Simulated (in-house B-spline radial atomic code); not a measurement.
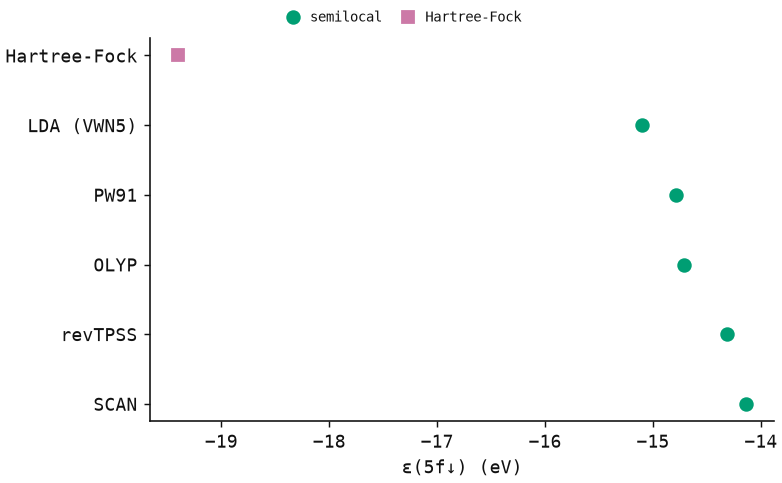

The Cm²⁺ ion in the configuration [Rn] 5f8 (high spin). All runs are scalar-relativistic, spin-polarised and spherical, computed with an in-house B-spline radial code (spin-free X2C). Hartree-Fock is the average over the configuration. The plot shows the eigenvalue (eV) of the 5f down orbital by 6 methods.

Question: Rank the methods.

Answer: The deepest is Hartree-Fock (−19.4) and the shallowest SCAN (−14.1), a spread of 5.26 eV. In order (eV): Hartree-Fock (−19.4), LDA (VWN5) (−15.1), PW91 (−14.8), OLYP (−14.7), revTPSS (−14.3), SCAN (−14.1). On the whole, exact exchange removes self-interaction and deepens occupied levels.

Cost: 6 timed runs behind this took 0.2 to 0.37 s of wall time each (median 0.3 s), on one thread (processor not recorded).
